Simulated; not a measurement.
Phonon calculation, with input and output: LiPb (part 1 of 2)

The run: phonon calculation of LiPb (Pm-3m, 2 atoms in the cell). Method and program: DFT, PBEsol, PAW with the program's default frozen-core files, scalar-relativistic; harmonic phonons by finite displacements, no spin polarisation.

The structure derives from an entry of the Crystallography Open Database. It belongs to a series of runs on one base structure; here: volume scaled by 0.985, PAW files.

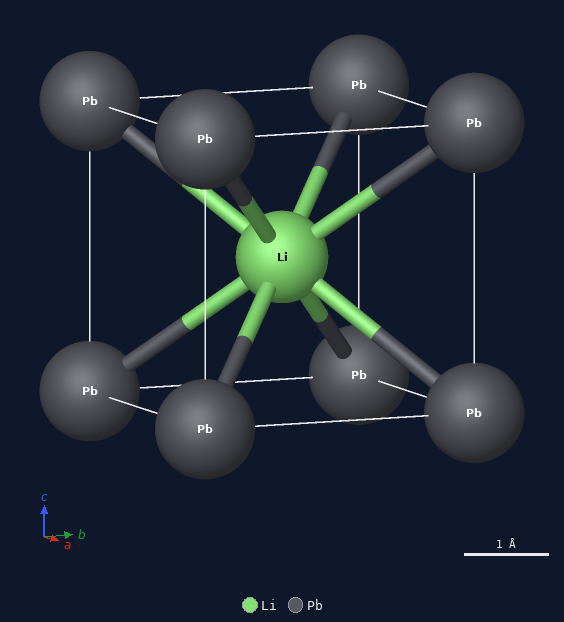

Figure 1. The structure (ball-and-stick view of the cell of the calculation, seen slightly off an axis). An atom can appear more than once, as a periodic image. Near neighbours in the periodic cell (some may lie outside the picture): Li has 8 Pb at 3.03 Å; Pb has 8 Li at 3.03 Å.

### Input
```yaml
crystal:
  lattice:
    - [3.49846812224, 0.0, 0.0]
    - [0.0, 3.49846812224, 0.0]
    - [0.0, 0.0, 3.49846812224]
  atoms:
    - { symbol: Li, position: [0.5, 0.5, 0.5] }
    - { symbol: Pb, position: [0.0, 0.0, 0.0] }
kpoints:
  mp_grid: { grid: [12, 12, 12] }
scf:
  occupations: { method: fermi_dirac, width: 0.1 }
hamiltonian:
  xc: pbesol
  pseudopotentials: { kind: paw }
phonons:
  qmesh: [2, 2, 2]
  qpath:
    path:
      - [0.0, 0.0, 0.0]
      - [0.0, 0.5, 0.0]
      - [0.5, 0.5, 0.0]
      - [0.0, 0.0, 0.0]
      - [0.5, 0.5, 0.5]
      - [0.0, 0.5, 0.0]
      - [0.5, 0.5, 0.5]
      - [0.5, 0.5, 0.0]
    npoints: 6
  temperatures: { t_min: 0, t_max: 1000, t_step: 100 }
```

Run as:
```bash
dft run input.yaml --threads 1 --pin off --max-ram 3072MiB --backend cpu --events-out ev --progress --plain --runs-dir out
```

### The program's output
```
Engine: dft, aarch64-unknown-linux-gnu
Pseudopotentials: kind: paw
Pseudopotential: Li, paw, valence charge 3, recommended cutoff 420 eV (normal), Li.paw
Pseudopotential: Pb, paw, valence charge 14, recommended cutoff 420 eV (normal), Pb.paw
Functional definition: PBEsol
  exchange = pbesol_x
  correlation = pbesol_c
Crystal: 4 atoms, lattice volume = 85.637 Å³
Basis set: ecut = 420 eV, 1667 PW (Γ), exchange–correlation on 48×48×96 points (8 copies of the dense FFT grid, shifted against one another)
Bands: 22, of which v1, the nominal top of the filled ones, is band 17 counted from 1 (16 counted from 0)
Symmetry: 32 space group operations
k-points: 112 of 864
Non-local potential: Li, projectors of the file, l = 0: 3, l = 1: 2, l = 2: 1
Non-local potential: Pb, projectors of the file, l = 0: 2, l = 1: 2, l = 2: 2, l = 3: 2
PAW form: soft (Blöchl's): semilocal exchange-correlation on the pseudo side does not see the compensation charge
PAW frozen core: Pb, regenerated for the run's functional, and the local potential with it (the file was generated under x = pbe(κ = 0.804, μ = 0.2195149727645171), c = pbe(β = 0.06672455060314922))
PAW one-centre angular grid: Li, 110 points (default); XC on 64 Gauss nodes
PAW one-centre angular grid: Pb, 590 points (default); XC on 64 Gauss nodes
Initial density: handed on by an earlier stage of this run
Initial wavefunctions: those handed on with the density
Functional: x = pbesol(κ = 0.804, μ = 0.12345679012345678), c = pbesol(β = 0.046)
SCF iter   1: F=—  HF=-23917.061470 eV  |F-HF|=—  |Δ(HF+E_count)|=         —  Δρ=2.98e-8  dr2=1.58e-12  ethr=1.84e-12  ⟨swp⟩=5.4  Hψ=10210  notcnv=0
preconditioner: auto → Kerker (q_TF=auto, 2.339 Å⁻¹)  [metal: Δε(μ)=0.046 eV  Ē_g=16.010 eV  σ=0.100 eV  W_gap=0.11  n_scr=16 (ndim 8)  ℏωp=22.0 eV  f_vac=0.000  D(μ)=1.59/eV (n_scr^D=8)]
SCF iter   2: F=-23917.061470 eV  HF=-23917.061470 eV  |F-HF|=0.00e0  |Δ(HF+E_count)|=  7.28e-12  Δρ=1.55e-8  dr2=5.08e-13  ethr=1.00e-12  ⟨swp⟩=3.0  Hψ=6529  notcnv=0
SCF 1 converged in 2 iterations: F = -23917.061470 eV  dr2 = 5.08e-13
  greatest PAW one-centre occupation: 1.000 electrons in one spin orbital (limit 2), on the Li atom at site 2 (counted from 0), in its partial waves of l = 0
phonons: the bands overlap, so this run is a metal and interpolates without the dipole-dipole term. If the crystal is really an insulator or semiconductor, its LO-TO splitting is missing
Symmetry: 2 space group operations
k-points: 242 of 864 (time reversal used)
iter 1 solved again at ethr=7.81e-9 eV; its pass at ethr=3.10e-3 eV (dr2=2.66e-6 eV) is discarded
SCF iter   1: F=—  HF=-23917.061477 eV  |F-HF|=—  |Δ(HF+E_count)|=         —  Δρ=8.36e-5  dr2=2.29e-6  ethr=7.81e-9  ⟨swp⟩=3.0  Hψ=31830  notcnv=0  defer=2
preconditioner: auto → Kerker (q_TF=auto, 2.339 Å⁻¹)  [metal: Δε(μ)=0.044 eV  Ē_g=16.010 eV  σ=0.100 eV  W_gap=0.11  n_scr=16 (ndim 8)  ℏωp=22.0 eV  f_vac=0.000  D(μ)=1.59/eV (n_scr^D=8)]
SCF iter   2: F=—  HF=-23917.061464 eV  |F-HF|=—  |Δ(HF+E_count)|=   1.32e-5  Δρ=4.49e-5  dr2=8.62e-7  ethr=6.73e-9  ⟨swp⟩=1.0  Hψ=5320  notcnv=0  defer=2
SCF iter   3: F=—  HF=-23917.061464 eV  |F-HF|=—  |Δ(HF+E_count)|=   2.45e-7  Δρ=5.26e-6  dr2=7.51e-8  ethr=2.53e-9  ⟨swp⟩=1.0  Hψ=5320  notcnv=0  defer=2
SCF iter   4: F=—  HF=-23917.061464 eV  |F-HF|=—  |Δ(HF+E_count)|=   1.05e-8  Δρ=2.04e-6  dr2=1.57e-8  ethr=2.21e-10  ⟨swp⟩=1.4  Hψ=5624  notcnv=0  defer=2
SCF iter   5: F=—  HF=-23917.061464 eV  |F-HF|=—  |Δ(HF+E_count)|=   3.13e-9  Δρ=3.55e-7  dr2=2.23e-10  ethr=4.61e-11  ⟨swp⟩=2.0  Hψ=5962  notcnv=0  defer=2
SCF iter   6: F=—  HF=-23917.061464 eV  |F-HF|=—  |Δ(HF+E_count)|=  3.64e-12  Δρ=1.78e-7  dr2=2.90e-11  ethr=1.00e-12  ⟨swp⟩=2.3  Hψ=7317  notcnv=0  defer=2
SCF iter   7: F=-23917.061464 eV  HF=-23917.061464 eV  |F-HF|=1.09e-11  |Δ(HF+E_count)|=    0.00e0  Δρ=3.26e-8  dr2=1.41e-12  ethr=1.00e-12  ⟨swp⟩=5.6  Hψ=20963  notcnv=0
SCF 2 converged in 7 iterations: F = -23917.061464 eV  dr2 = 1.41e-12
  greatest PAW one-centre occupation: 1.000 electrons in one spin orbital (limit 2), on the Li atom at site 0 (counted from 0), in its partial waves of l = 0
iter 1 solved again at ethr=3.05e-8 eV; its pass at ethr=3.10e-3 eV (dr2=1.04e-5 eV) is discarded
SCF iter   1: F=—  HF=-23917.061480 eV  |F-HF|=—  |Δ(HF+E_count)|=         —  Δρ=7.53e-5  dr2=1.10e-5  ethr=3.05e-8  ⟨swp⟩=2.1  Hψ=28214  notcnv=0  defer=2
preconditioner: auto → Kerker (q_TF=auto, 2.339 Å⁻¹)  [metal: Δε(μ)=0.045 eV  Ē_g=16.010 eV  σ=0.100 eV  W_gap=0.11  n_scr=16 (ndim 8)  ℏωp=22.0 eV  f_vac=0.000  D(μ)=1.59/eV (n_scr^D=8)]
SCF iter   2: F=—  HF=-23917.061466 eV  |F-HF|=—  |Δ(HF+E_count)|=   1.40e-5  Δρ=4.59e-5  dr2=5.28e-6  ethr=3.05e-8  ⟨swp⟩=1.0  Hψ=5320  notcnv=0  defer=2
SCF iter   3: F=—  HF=-23917.061467 eV  |F-HF|=—  |Δ(HF+E_count)|=   1.37e-6  Δρ=8.75e-6  dr2=1.03e-7  ethr=1.55e-8  ⟨swp⟩=1.9  Hψ=5787  notcnv=0  defer=2
SCF iter   4: F=—  HF=-23917.061465 eV  |F-HF|=—  |Δ(HF+E_count)|=   1.79e-6  Δρ=2.15e-6  dr2=5.75e-9  ethr=3.02e-10  ⟨swp⟩=2.1  Hψ=6787  notcnv=0  defer=2
SCF iter   5: F=—  HF=-23917.061465 eV  |F-HF|=—  |Δ(HF+E_count)|=  1.35e-10  Δρ=5.13e-7  dr2=3.46e-10  ethr=1.69e-11  ⟨swp⟩=2.5  Hψ=9291  notcnv=0  defer=2
SCF iter   6: F=—  HF=-23917.061465 eV  |F-HF|=—  |Δ(HF+E_count)|=  3.64e-11  Δρ=1.39e-7  dr2=2.57e-11  ethr=1.02e-12  ⟨swp⟩=2.4  Hψ=8672  notcnv=0  defer=2
SCF iter   7: F=-23917.061465 eV  HF=-23917.061465 eV  |F-HF|=3.64e-12  |Δ(HF+E_count)|=  1.09e-11  Δρ=4.44e-8  dr2=2.81e-12  ethr=1.00e-12  ⟨swp⟩=5.2  Hψ=20433  notcnv=0
SCF 3 converged in 7 iterations: F = -23917.061465 eV  dr2 = 2.81e-12
Basis set: ecut = 420 eV, 1687 PW (Γ), FFT grids on a1, a2, a2+a3, exchange–correlation on 48×72×72 points (8 copies of the dense FFT grid, shifted against one another)
SCF iter   1: F=—  HF=-23917.061470 eV  |F-HF|=—  |Δ(HF+E_count)|=         —  Δρ=3.28e-8  dr2=1.92e-12  ethr=1.84e-12  ⟨swp⟩=5.3  Hψ=10203  notcnv=0
preconditioner: auto → Kerker (q_TF=auto, 2.339 Å⁻¹)  [metal: Δε(μ)=0.046 eV  Ē_g=15.952 eV  σ=0.100 eV  W_gap=0.11  n_scr=18 (ndim 8)  ℏωp=22.0 eV  f_vac=0.000  D(μ)=1.59/eV (n_scr^D=10)]
SCF iter   2: F=-23917.061470 eV  HF=-23917.061470 eV  |F-HF|=3.64e-12  |Δ(HF+E_count)|=  3.64e-12  Δρ=1.71e-8  dr2=6.21e-13  ethr=1.00e-12  ⟨swp⟩=3.0  Hψ=6525  notcnv=0
SCF 4 converged in 2 iterations: F = -23917.061470 eV  dr2 = 6.21e-13
k-points: 260 of 864 (time reversal used)
iter 1 solved again at ethr=7.94e-9 eV; its pass at ethr=3.10e-3 eV (dr2=2.70e-6 eV) is discarded
SCF iter   1: F=—  HF=-23917.061476 eV  |F-HF|=—  |Δ(HF+E_count)|=         —  Δρ=8.51e-5  dr2=2.39e-6  ethr=7.94e-9  ⟨swp⟩=3.0  Hψ=34294  notcnv=0  defer=2
SCF iter   2: F=—  HF=-23917.061464 eV  |F-HF|=—  |Δ(HF+E_count)|=   1.19e-5  Δρ=4.59e-5  dr2=9.08e-7  ethr=7.04e-9  ⟨swp⟩=1.0  Hψ=5696  notcnv=0  defer=2
SCF iter   3: F=—  HF=-23917.061463 eV  |F-HF|=—  |Δ(HF+E_count)|=   2.41e-7  Δρ=5.70e-6  dr2=7.04e-8  ethr=2.67e-9  ⟨swp⟩=1.0  Hψ=5696  notcnv=0  defer=2
SCF iter   4: F=—  HF=-23917.061463 eV  |F-HF|=—  |Δ(HF+E_count)|=   1.20e-8  Δρ=2.12e-6  dr2=1.19e-8  ethr=2.07e-10  ⟨swp⟩=1.7  Hψ=6271  notcnv=0  defer=2
SCF iter   5: F=—  HF=-23917.061463 eV  |F-HF|=—  |Δ(HF+E_count)|=   2.95e-9  Δρ=2.88e-7  dr2=1.01e-10  ethr=3.49e-11  ⟨swp⟩=2.0  Hψ=6556  notcnv=0  defer=2
SCF iter   6: F=—  HF=-23917.061463 eV  |F-HF|=—  |Δ(HF+E_count)|=  3.64e-12  Δρ=1.41e-7  dr2=1.14e-11  ethr=1.00e-12  ⟨swp⟩=1.6  Hψ=6430  notcnv=0  defer=2
SCF iter   7: F=-23917.061463 eV  HF=-23917.061463 eV  |F-HF|=0.00e0  |Δ(HF+E_count)|=  3.64e-12  Δρ=1.95e-8  dr2=3.17e-13  ethr=1.00e-12  ⟨swp⟩=5.2  Hψ=21886  notcnv=0
SCF 5 converged in 7 iterations: F = -23917.061463 eV  dr2 = 3.17e-13
iter 1 solved again at ethr=2.24e-8 eV; its pass at ethr=3.10e-3 eV (dr2=7.61e-6 eV) is discarded
SCF iter   1: F=—  HF=-23917.061479 eV  |F-HF|=—  |Δ(HF+E_count)|=         —  Δρ=7.54e-5  dr2=8.23e-6  ethr=2.24e-8  ⟨swp⟩=2.0  Hψ=30580  notcnv=0  defer=3
SCF iter   2: F=—  HF=-23917.061466 eV  |F-HF|=—  |Δ(HF+E_count)|=   1.29e-5  Δρ=4.54e-5  dr2=3.62e-6  ethr=2.24e-8  ⟨swp⟩=1.0  Hψ=5701  notcnv=0  defer=3
SCF iter   3: F=—  HF=-23917.061465 eV  |F-HF|=—  |Δ(HF+E_count)|=   1.13e-6  Δρ=8.04e-6  dr2=1.07e-7  ethr=1.06e-8  ⟨swp⟩=2.3  Hψ=7730  notcnv=0  defer=3
SCF iter   4: F=—  HF=-23917.061465 eV  |F-HF|=—  |Δ(HF+E_count)|=   1.60e-8  Δρ=2.35e-6  dr2=5.55e-9  ethr=3.16e-10  ⟨swp⟩=2.1  Hψ=6839  notcnv=0  defer=3
SCF iter   5: F=—  HF=-23917.061465 eV  |F-HF|=—  |Δ(HF+E_count)|=   1.04e-9  Δρ=3.43e-7  dr2=7.25e-11  ethr=1.63e-11  ⟨swp⟩=2.1  Hψ=7177  notcnv=0  defer=3
SCF iter   6: F=-23917.061465 eV  HF=-23917.061465 eV  |F-HF|=0.00e0  |Δ(HF+E_count)|=  3.64e-11  Δρ=8.12e-8  dr2=6.08e-12  ethr=1.00e-12  ⟨swp⟩=5.8  Hψ=24234  notcnv=0
SCF 6 converged in 6 iterations: F = -23917.061465 eV  dr2 = 6.08e-12
Basis set: ecut = 420 eV, 1687 PW (Γ), FFT grids on a1, a2, 2a1−a2+a3, exchange–correlation on 72×72×72 points (8 copies of the dense FFT grid, shifted against one another)
Symmetry: 96 space group operations
k-points: 44 of 864
SCF iter   1: F=—  HF=-23917.061470 eV  |F-HF|=—  |Δ(HF+E_count)|=         —  Δρ=3.31e-8  dr2=1.95e-12  ethr=1.84e-12  ⟨swp⟩=5.1  Hψ=3946  notcnv=0
preconditioner: auto → Kerker (q_TF=auto, 2.339 Å⁻¹)  [metal: Δε(μ)=0.046 eV  Ē_g=15.912 eV  σ=0.100 eV  W_gap=0.11  n_scr=14 (ndim 8)  ℏωp=22.0 eV  f_vac=0.000  D(μ)=1.59/eV (n_scr^D=14)]
SCF iter   2: F=-23917.061470 eV  HF=-23917.061470 eV  |F-HF|=7.28e-12  |Δ(HF+E_count)|=  3.64e-12  Δρ=1.72e-8  dr2=6.27e-13  ethr=1.00e-12  ⟨swp⟩=3.0  Hψ=2567  notcnv=0
SCF 7 converged in 2 iterations: F = -23917.061470 eV  dr2 = 6.27e-13
Symmetry: 6 space group operations
```

Timing: the PBEsol phonon run behind this took 3.8 min (wall time) on one thread of Arm Neoverse V1, with a peak memory of 0.7 GiB. The host was shared with other jobs. The program was a development build.
